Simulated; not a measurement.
Single-point calculation, with input and output: CO$_{2}$

The run: single-point calculation of CO$_{2}$. Method and program: RHF-CCSD(T), frozen core/def2-SVP.

The geometry is one partner of a complex, in the basis of both. The input adds 3 ghost centres (basis functions without nuclei or electrons, not drawn) at the places of a partner molecule, so the energy is that in the basis of the pair. The geometry comes from this level: PBE0-D4/def2-TZVP.

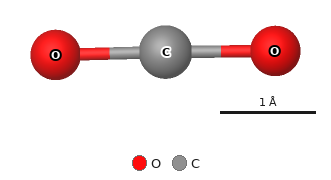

Fig. 1: The structure as given in the input (ball-and-stick view, seen at an oblique angle). Bond lengths as drawn: C–O 1.16 Å.

### The input
```yaml
crystal:
  periodic: [false, false, false]
  atoms:
    - {symbol: O, position_ang: [1.025580, -0.081057, -1.906162]}
    - {symbol: C, position_ang: [-0.101677, 0.160774, -1.809788]}
    - {symbol: O, position_ang: [-1.228877, 0.410457, -1.735288]}
basis:
  gaussian:
    orbitals: def2-SVP
    ghost_atoms:
      - {symbol: Se, position_ang: [-0.052906, -0.795379, 1.608620]}
      - {symbol: H, position_ang: [-0.843346, 0.376990, 1.998871]}
      - {symbol: H, position_ang: [1.201126, -0.071683, 1.843647]}
correlation: {method: ccsd_t}
```

Hardware: 4 threads of Intel Xeon, 31 GiB of memory available, shared host.

Launched with:
```bash
dft run in.yaml --threads 4 --pin off --events-out ev --progress --plain --max-ram 9574MiB
```

### Output
```
Functional definition: HF
  name "HF"
  cite "Fock, Z. Phys. 61, 126 (1930) doi:10.1007/BF01340294"
  parent pbe
  exchange = exact_x
  correlation = 0
688 factors; integrals over basis functions are off by at most 1.2e-3 eV
mean field evaluation 1: about -5099.3760 eV, gradient 3.7e1 eV
mean field evaluation 2: about -5099.3821 eV, gradient 3.7e1 eV
mean field evaluation 4: about -5101.7327 eV, gradient 2.0e0 eV
mean field evaluation 8: about -5101.7449 eV, gradient 6.1e-5 eV
mean field evaluation 16: about -5101.7442 eV, gradient 4.3e-1 eV
mean field -5101.74492226 eV, -187.4856678061 hartree, gradient 2.9e-6 eV, S^2 0.000000; 0 other end points of the search recorded, 0 dependent functions left out
3 core orbitals not correlated: weight in the atoms' cores, before any rotation towards them, 1.000 or more for the frozen orbitals, at most 0.000 for the correlated occupied ones
reference -5101.74492226 eV, -187.4856678061 hartree; 8, 8 occupied and 73, 73 virtual orbitals, 688 factors
second order -13.09382379 eV of doubles, -0.00000000 eV of singles
cycle   1  -12.48535196 eV  change    6.1e-1 eV  update   1.2e-1
cycle   2  -12.92645050 eV  change   -4.4e-1 eV  update   3.7e-2
cycle   3  -13.02383541 eV  change   -9.7e-2 eV  update   1.6e-2
cycle   4  -13.01157723 eV  change    1.2e-2 eV  update   2.3e-3
cycle   5  -13.01153254 eV  change    4.5e-5 eV  update   7.4e-4
cycle   6  -13.01164083 eV  change   -1.1e-4 eV  update   1.9e-4
cycle   7  -13.01148799 eV  change    1.5e-4 eV  update   6.0e-5
cycle   8  -13.01148688 eV  change    1.1e-6 eV  update   1.7e-5
```

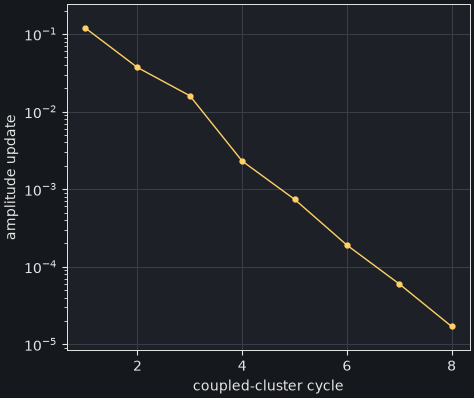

Fig. 2: Convergence of the coupled-cluster equations: amplitude update against the coupled-cluster cycle. The residual falls at every step.

```
perturbative correction -0.48526088 eV, -0.0178330082 hartree
Total energy: -5115.24167001 eV, -187.9816641377 hartree
```

### Key numbers

- outcome: converged
- total energy: −5115.2417 eV
- mean-field energy: −5101.7449 eV
- CCSD correlation: −13.0115 eV
- (T) correction: −0.4853 eV
- T1 diagnostic: 0.019
- SCF solution under orbital rotations: stable
- wall time: 0.75 s (CPU time 2.5 s)
- peak memory: 0.43 GiB
